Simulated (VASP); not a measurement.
# TiC (Khamrabaevite): energy above the lowest point against volume scale, fitted and tested on a withheld row

System: TiC (Khamrabaevite), 1 Ti and 1 C in the cell, space group Fm-3m. From the study “TiC (Khamrabaevite): structure and properties in VASP”.

Method: PBEsol; plane waves and PAW (Ti_sv, C) (VASP 6.6.1). Settings shared by all rows: PAW datasets (Ti_sv, C), PAW release PBE 64, 8×8×8 k-mesh, ENCUT 520 eV, ISMEAR 0, SIGMA 0.05 eV. The k-sampling is coarse for a metal, so the Fermi level, pressures and the shape of the cell carry errors. No search among competing phases was made, and a listed structure need not be the one stable at ambient conditions. All values are for a static lattice at zero temperature.

The table, with one value held back:

```
volume scale  energy above the lowest point (meV/atom)
        0.94                                     32.75
        0.96                                     14.06
        0.98                                         ?
           1                                      0.00
        1.02                                      3.12
        1.04                                     12.16
        1.06                                     26.55
```

Fit the rows given and predict the energy above the lowest point at volume scale = 0.98.

**Law.** Energy against volume follows the Birch–Murnaghan form, which is a polynomial in the Eulerian strain: third order, a cubic in t = (V/1)^(−2/3) − 1. In symbols, E = c0 + c1 t + c2 t² + c3 t³, with energy above the lowest point in meV/atom.

**Fit.** Least squares on 6 rows gives c0 = -0.0067521, c1 = 2.3527, c2 = 18382.1 and c3 = 738.675.

```
volume scale          t  computed     fit  computed − fit
        0.94   0.042113     32.75  32.748           0.002
        0.96   0.027588     14.06  14.065          -0.005
           1          0      0.00  -0.007           0.007
        1.02  -0.013115      3.12   3.123          -0.003
        1.04  -0.025808     12.16  12.164          -0.004
        1.06  -0.038101     26.55  26.548           0.002
```

The slope vanishes at t = -6.40e-5, so the minimum lies at V = 1 × (1 + t)^(−3/2) = 1.

**Prediction.** At volume scale = 0.98, t = 0.01356, so the law predicts 3.407 meV/atom. The computed value is 3.40 meV/atom, within one unit of its last digit of the prediction. The row lies between fitted rows, so this is an interpolation. The miss is of the size of the rounding of the printed values.

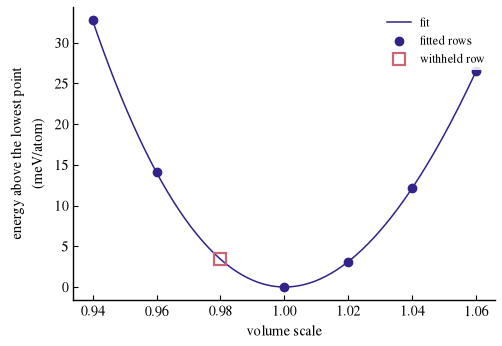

The rows, the fitted law and the withheld row.

Measured cost of this study's runs, whether or not they are used above (VASP, SCF, PBEsol, TiC, 2 atoms, k-mesh 8×8×8, cutoff 520 eV): 6 runs, 5.6 to 6 s each, on 2 MPI ranks of AMD EPYC 7R43 (Zen 3), shared host.

[Lines on the potential files, build, host, timing and source positions are cut from VASP's logs without a mark.]

[Logs are printed without paths, hosts, clocks, repeated set-up lines and the standing remarks that a program may print on its own settings, such as how far it seeks lower states.]

[Hosts, paths, dates, database ids (printed as entryN), source tags and the programs' standing remarks are cut or masked in the printed files.]

[A measured line is paired with the nearest computed mode of its activity, which favours agreement.]

[In band tables of VASP the shares of atoms and orbitals are scaled to a sum of 1 inside the atoms' spheres.]
